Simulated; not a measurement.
Run report: CaO, single-point calculation

CaO (4 atoms in the cell), computed with DFT, PBEsol, dispersion d3bjatm, plane waves, PAW, no spin polarisation.

The structure derives from an entry of the Crystallography Open Database. Figures and captions count atoms from 1; the log counts them from 0 in places.

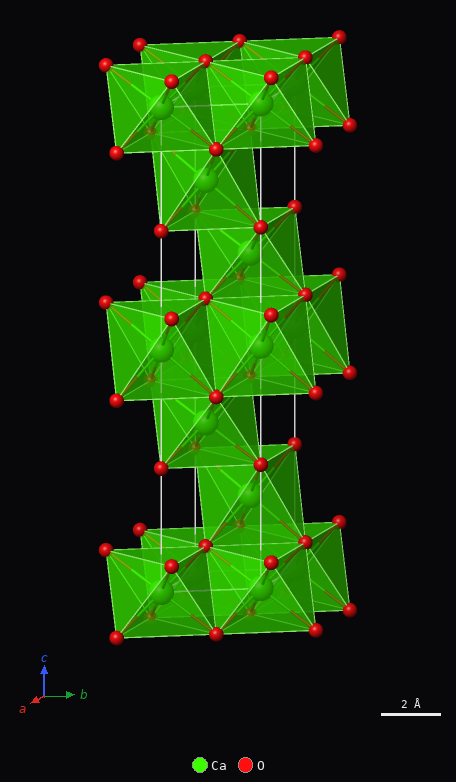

*The structure (polyhedral view of the cell 3 times as large as that of the calculation, set on its symmetry axes, seen slightly off an axis; polyhedra are completed across the faces of the cell).*

**Input file**
```yaml
crystal:
  lattice:
    - [0.0, -2.449, -2.449]
    - [-2.449, 0.0, -2.449]
    - [2.449, 2.449, -4.898]
  atoms:
    - { symbol: Ca, position: [0.5, 0.5, 0.5] }
    - { symbol: Ca, position: [0.0, 0.0, 0.0] }
    - { symbol: O, position: [0.7446979422, 0.7446979422, 0.765913084] }
    - { symbol: O, position: [0.2553020578, 0.2553020578, 0.234086916] }
basis:
  ecutwfc: 420
kpoints:
  mp_grid: { grid: [9, 9, 8] }
hamiltonian:
  xc: pbesol
  dispersion: d3bjatm
scf:
  occupations: { method: gaussian, width: 0.05 }
output:
  forces: true
  eigenvalues: true
  stress: true
```

Machine: 2 threads of an Arm (aarch64) CPU, shared host.

Launch command:
```bash
dft run input.yaml --threads 2 --pin off --max-ram 2560MiB --backend cpu --events-out ev --progress --plain --runs-dir out
```

**The program's output**
```
Warning: the atoms were moved onto the symmetric positions of the space group found under crystal.symmetry.tolerance 1.0e-5 (fractional; no operation is sought that the atoms, as they stand in a round, miss by more than twice it, and no atom is moved by as much as it), and the run uses the moved positions. Before a round's move an operation carried an atom to 2.39e-5 Å from where it should land, the largest such distance. Atom 2 (counting from 0) moved farthest, by 1.38e-5 Å; the longest move in fractions of the cell, of whichever atom, is 0.32 of the tolerance, in 1 round. To run the atoms as typed, lower crystal.symmetry.tolerance until the operations that they miss are no longer found, or set crystal.symmetry.detect: false (a key that needs symmetry detection or time reversal refuses this as the deck is read). The positions used, in the order of the run's atom list: position: [0.5, 0.5, 0.5]; position: [0.0, 0.0, 0.0]; position: [0.7446956386666667, 0.7446956386666667, 0.765913084]; position: [0.25530436133333323, 0.25530436133333323, 0.234086916];
Warning: crystal.symmetry: narrowed to the stabiliser of the k-point mesh — unitary ops 12 → 4; excluded 8 operations that carry a point of the 9×9×8 mesh (shift [0, 0, 0]) off the mesh (the run samples exactly the mesh kpoints.mp_grid names, as under crystal.symmetry.detect: false, and its converged state has the mesh's symmetry, not the crystal's; ε∞, the Born charges and the force constants of a linear response (`dielectric:` by the response, `phonons.method: dfpt`) are averaged over those of the crystal's operations that the state keeps within a tolerance, where `mesh_tensors`, `unaveraged_element` or `gamma_mean_max_change_ev_ang2` stands beside them; a row that `dielectric.field_direction` solves alone is averaged likewise, with nothing beside; a Γ-centred mesh of equal divisions is mapped onto itself by every operation and keeps the whole group, as does a half-shifted one under kpoints.further_shifts: images)
Engine: dft, aarch64-unknown-linux-gnu
Pseudopotentials: kind: paw
Pseudopotential: Ca, paw, valence charge 10, recommended cutoff 420 eV (normal), Ca.paw
Pseudopotential: O, paw, valence charge 6, recommended cutoff 420 eV (normal), O.paw
Functional definition: PBEsol
  exchange = pbesol_x
  correlation = pbesol_c
Crystal: 4 atoms, lattice volume = 58.752 Å³
Basis set: ecut = 420 eV, 1117 PW (Γ), exchange–correlation on 48×48×90 points (8 copies of the dense FFT grid, shifted against one another)
Bands: 20, of which v1, the nominal top of the filled ones, is band 16 counted from 1 (15 counted from 0)
Symmetry: 4 space group operations
k-points: 185 of 648
Non-local potential: Ca, projectors of the file, l = 0: 3, l = 1: 2, l = 2: 2
Non-local potential: O, projectors of the file, l = 0: 2, l = 1: 2, l = 2: 1
PAW form: soft (Blöchl's): semilocal exchange-correlation on the pseudo side does not see the compensation charge
PAW frozen core: Ca, regenerated for the run's functional, and the local potential with it (the file was generated under x = pbe(κ = 0.804, μ = 0.2195149727645171), c = pbe(β = 0.06672455060314922))
PAW frozen core: O, regenerated for the run's functional, and the local potential with it (the file was generated under x = pbe(κ = 0.804, μ = 0.2195149727645171), c = pbe(β = 0.06672455060314922))
PAW one-centre angular grid: Ca, 110 points (default); XC on 64 Gauss nodes
PAW one-centre angular grid: O, 110 points (default); XC on 64 Gauss nodes
Initial density: superposition of atomic densities (neutral atoms: chi_scale 0, normalization atom), corrected by the library's trained network
Initial wavefunctions: pseudopotential atomic-orbital guess
Functional: x = pbesol(κ = 0.804, μ = 0.12345679012345678), c = pbesol(β = 0.046)
SCF iter   1: F=—  HF=-4716.958357 eV  |F-HF|=—  |Δ(HF+E_count)|=         —  Δρ=1.37e-2  dr2=9.89e-2  ethr=1.77e-3  ⟨swp⟩=7.3  Hψ=21096  notcnv=0
preconditioner: auto → none  [insulator: Δε(μ)=3.339 eV  Ē_g=16.673 eV  σ=0.050 eV  W_gap=1.00  n_scr=16 (ndim 8)  ℏωp=25.6 eV  f_vac=0.000  D(μ)=0.00/eV (n_scr^D=0)  ε∞_Penn≈3.4]
SCF iter   2: F=—  HF=-4716.932908 eV  |F-HF|=—  |Δ(HF+E_count)|=   2.54e-2  Δρ=1.76e-3  dr2=1.07e-3  ethr=3.09e-4  ⟨swp⟩=2.1  Hψ=7011  notcnv=0
SCF iter   3: F=—  HF=-4716.932707 eV  |F-HF|=—  |Δ(HF+E_count)|=   2.01e-4  Δρ=6.69e-4  dr2=2.11e-4  ethr=3.35e-6  ⟨swp⟩=2.0  Hψ=6102  notcnv=0
SCF iter   4: F=—  HF=-4716.932705 eV  |F-HF|=—  |Δ(HF+E_count)|=   2.08e-6  Δρ=1.82e-4  dr2=1.29e-5  ethr=6.59e-7  ⟨swp⟩=2.3  Hψ=5032  notcnv=0
SCF iter   5: F=—  HF=-4716.932697 eV  |F-HF|=—  |Δ(HF+E_count)|=   7.59e-6  Δρ=4.00e-5  dr2=2.55e-6  ethr=4.03e-8  ⟨swp⟩=2.0  Hψ=4830  notcnv=0
SCF iter   6: F=-4716.932696 eV  HF=-4716.932696 eV  |F-HF|=5.06e-9  |Δ(HF+E_count)|=   6.78e-7  Δρ=7.27e-6  dr2=1.23e-8  ethr=3.13e-10  ⟨swp⟩=3.3  Hψ=15829  notcnv=0
the search or the solves at the SCF's close seem to have found levels that the self-consistency loop had missed (the run counts 1). By its estimate they hold under 1e-12 electrons; where the run keeps them, the occupations were computed again with them
SCF 1 converged in 6 iterations: F = -4716.932696 eV  dr2 = 1.23e-8
  greatest PAW one-centre occupation: 0.996 electrons in one spin orbital (limit 2), on the Ca atom at site 1 (counted from 0), in its partial waves of l = 0
SCF converged after 6 iterations
Free energy (F): -4716.932696 eV
Harris-Foulkes:  -4716.932696 eV  (|F-HF|=5.06e-9)
Internal energy: -4716.932696 eV  (E = F + TS)
E sigma→0 (E₀):  -4716.932696 eV
Fermi energy:    8.729469 eV
--- Per-component energies (eV) ---
  E_band       = -225.645976
  E_kinetic    = 905.693477
  E_local      = -1844.350529  (includes V_loc(G=0)·N_el)
  E_nonlocal   = 225.154844
  E_hartree    = 609.358756
  E_xc         = -419.751417
  E_vxc        = -530.833035  (∫ρ·V_xc dr)
  E_paw        = -1977.448771  (= ΣΔE_a)
  E_vpaw       = -200.035491  (= ΣTr[D̂ρ^β])
  E_aug_tail   = 0.004805  (compensation charges beyond the density's cutoff)
  E_ewald      = -2214.970515
  E_disp       = -0.931511  (pairwise vdW)
  E_core_change = 0.308164  (= ΣΔE_core)
  E_smearing   = -0.000000  (= −TS)
  E_closure    = 0.000000  (closes the sum)
  Σ components = -4716.932696   (vs F -4716.932696, Δ=0.00e0)
--- Forces (eV/Å), atoms counted from 1 ---
  atom   1  Ca    -0.00000000     0.00000000     0.00000000
  atom   2  Ca     0.00000000     0.00000000     0.00000000
  atom   3  O     -0.56174143    -0.56174143     0.56173821
  atom   4  O      0.56174143     0.56174143    -0.56173821
  max |Σ_I F_I| component: 1.11e-16 eV/Å
--- Stress (GPa, compression-positive) ---
       -9.951415      -0.191314       0.191299
       -0.191314      -9.951415       0.191299
        0.191299       0.191299      -9.951347
  P = ⅓ Tr σ = -9.9514 GPa (-99.514 kbar)
--- Band table (eV; the first three rows and the last of 185) ---
  k-point 0: bands = ["-31.0507", "-30.2383", "-12.5695", "-11.9962", "-11.9962", "-11.4928", "-11.1866", "-11.1866", "-8.3835", "-7.3511", "4.3796", "5.8275", "5.8275", "6.9356", "6.9563", "6.9563", "10.9939", "12.7241", "12.9337", "12.9337"]
  k-point 1: bands = ["-31.0504", "-30.2387", "-12.5468", "-11.9961", "-11.9961", "-11.5312", "-11.1867", "-11.1867", "-8.3378", "-7.3820", "4.4520", "5.8615", "5.8615", "6.7832", "6.9060", "6.9060", "11.1802", "12.6941", "12.9925", "12.9925"]
  k-point 2: bands = ["-31.0497", "-30.2395", "-12.4848", "-11.9959", "-11.9959", "-11.6296", "-11.1871", "-11.1871", "-8.2152", "-7.4701", "4.6640", "5.9593", "5.9593", "6.4008", "6.7700", "6.7700", "11.6576", "12.6285", "13.1585", "13.1585"]
  k-point 184: bands = ["-30.9964", "-30.1820", "-12.5096", "-12.1481", "-12.1311", "-11.8765", "-11.4266", "-11.3477", "-7.8158", "-7.6038", "5.1460", "5.2666", "5.9037", "5.9225", "6.1161", "6.1437", "11.9377", "12.7268", "14.0273", "14.0882"]
```

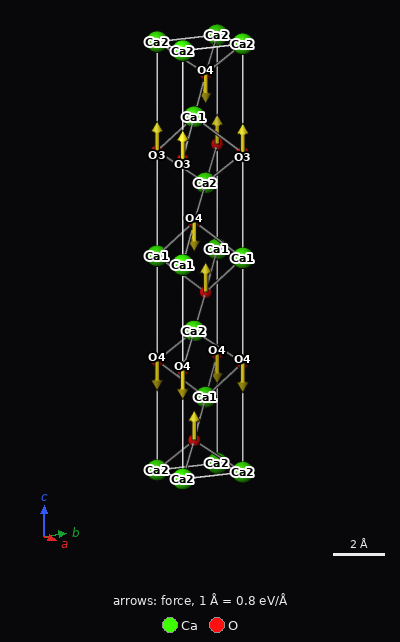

*Forces on the atoms as yellow arrows (ball-and-stick view of the cell 3 times as large as that of the calculation, set on its symmetry axes, seen slightly off an axis; atoms are numbered from 1 in the order of the input).*

The largest act on O3, O4 (0.97 eV/Å). The geometry is not a stationary point of this energy.

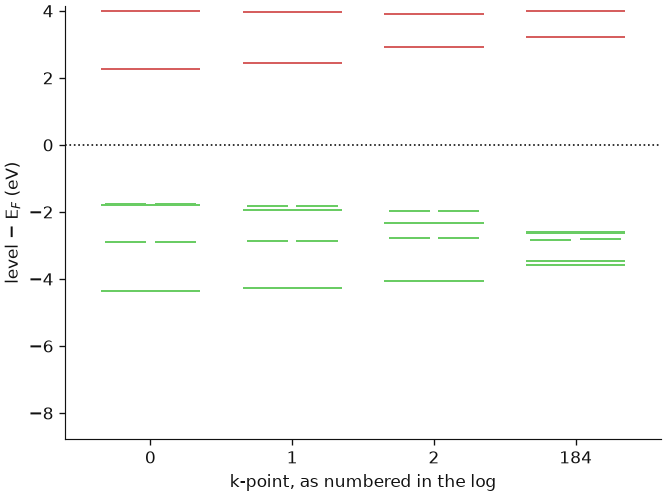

*Kohn–Sham levels near the Fermi level (dotted) at the few k-points that the log prints; levels within 0.02 eV of each other stand side by side.*

Among these points the highest filled and lowest empty levels are 4.04 eV apart; the gap on the full mesh, 3.55 eV, has an edge at a point that isn't printed.

**Results in brief**

| quantity | value |
| --- | --- |
| outcome | converged |
| space group (tolerance 0.01 Å) | R-3m (166) |
| electrons treated | 32 |
| free energy | −4716.9327 eV |
| Fermi energy | 8.729 eV |
| gap on the k-point mesh | 3.55 eV |
| pressure | −9.95 GPa |
| largest force (length of the vector) | 0.973 eV/Å |
| wall time | 9.9 s (CPU time 20 s) |
| peak memory | 0.43 GiB |

Settings chosen away from the usual ones: hamiltonian.dispersion set to d3bjatm. Warnings of the run: the structure was made exactly symmetric; the k-point mesh lowers the symmetry that the run can use. The cell is under a tension of 10.0 GPa at this level, so it is not at its equilibrium volume.
